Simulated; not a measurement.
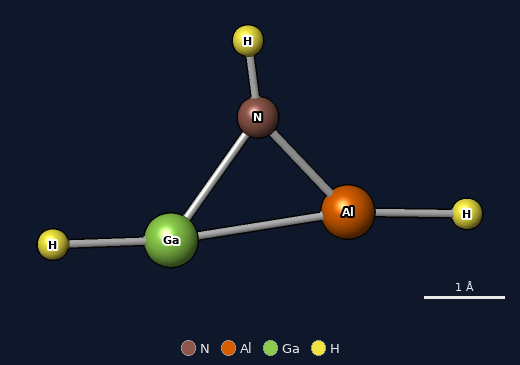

*The input geometry (ball-and-stick view, seen at a tilt). Sticks mark near contacts.*

## AlGaNH₃: single-point calculation

AlGaNH₃, computed with RKS wB97M-V/def2-TZVPP.

The geometry comes from this level: PBE0-D4/def2-TZVP.

### The input
```yaml
crystal:
  periodic: [false, false, false]
  atoms:
    - {symbol: N, position_ang: [-0.725012, -0.248472, -0.180468]}
    - {symbol: Al, position_ang: [0.757605, 0.175684, -1.051173]}
    - {symbol: Ga, position_ang: [0.406023, 0.218796, 1.277440]}
    - {symbol: H, position_ang: [-1.680188, -0.566066, -0.274303]}
    - {symbol: H, position_ang: [1.243421, 0.231861, -2.560087]}
    - {symbol: H, position_ang: [-0.001850, 0.188198, 2.788590]}
basis:
  gaussian: {orbitals: def2-TZVPP}
hamiltonian: {xc: {name: wB97M-V}}
```

Run on 2 threads of Arm Neoverse V1, 23 GiB of memory available, shared host.

Command:
```bash
dft run in.yaml --threads 2 --pin off --events-out ev --progress --plain --max-ram 4352MiB
```

### Log
```
Functional definition: wB97M-V
  name "wB97M-V"
  cite "Mardirossian & Head-Gordon, J. Chem. Phys. 144, 214110 (2016) doi:10.1063/1.4952647"
  cite "Becke, J. Chem. Phys. 107, 8554 (1997) doi:10.1063/1.475007"
  cite "Vydrov & Van Voorhis, J. Chem. Phys. 133, 244103 (2010) doi:10.1063/1.3521275"
  # Of w^i u^j: cxij and so on, Table III.
  parameter omega = 0.3/bohr
  parameter cx = 0.15
  parameter cx01 = 1.007
  parameter cx10 = 0.259
  parameter css00 = 0.443
  parameter css04 = -1.437
  parameter css10 = -4.535
  parameter css20 = -3.390
  parameter css43 = 4.278
  parameter cos00 = 1.000
  parameter cos10 = 1.358
  parameter cos20 = 2.924
  parameter cos21 = -8.812
  parameter cos60 = -1.390
  parameter cos61 = 9.142
  parameter b = 6.0
  parameter c = 0.01
  gx(w, u) = 1 - cx + cx01*u + cx10*w
  gss(w, u) = css00 + css04*u^4 + css10*w + css20*w^2 + css43*w^4*u^3
  gos(w, u) = cos00 + cos10*w + (cos20 + cos21*u)*w^2 + (cos60 + cos61*u)*w^6
  exchange = spin_sum(e_x_unif_sr(omega)*gx(b97_w, b97_u_x)) + cx*exact_x_sr(omega) + exact_x_lr(omega)
  correlation = spin_sum(e_c_pw_mod_same_spin*gss(b97_w, b97_u_same))
      + integral(e_c_pw_mod_opposite_spin*gos(b97_w_opposite, b97_u_opposite)) + vv10(b, c)
1007 factors; their error is unknown
238 factors; integrals over basis functions are off by at most 1.0e-5 eV
mean field evaluation 1: about -60501.2428 eV, gradient 6.8e1 eV
mean field evaluation 2: about -60487.5902 eV, gradient 9.8e1 eV
mean field evaluation 4: about -60510.4180 eV, gradient 2.2e0 eV
mean field evaluation 8: about -60510.4322 eV, gradient 7.1e-2 eV
mean field evaluation 16: about -60510.5451 eV, gradient 4.6e-5 eV
mean field -60510.54513220 eV, -2223.7215180879 hartree, gradient 4.6e-5 eV, S^2 0.000000; 0 other end points of the search recorded, 0 dependent functions left out
reference -60510.54518157 eV, -2223.7215199020 hartree; 27, 27 occupied and 136, 136 virtual orbitals, 1007 factors
Total energy: -60510.54518157 eV, -2223.7215199020 hartree
```

### Summary

```csv
quantity,value
outcome,converged
total energy,−60510.5452 eV
SCF solution under orbital rotations,stable
wall time,8.5 s (CPU time 16 s)
peak memory,0.45 GiB
```
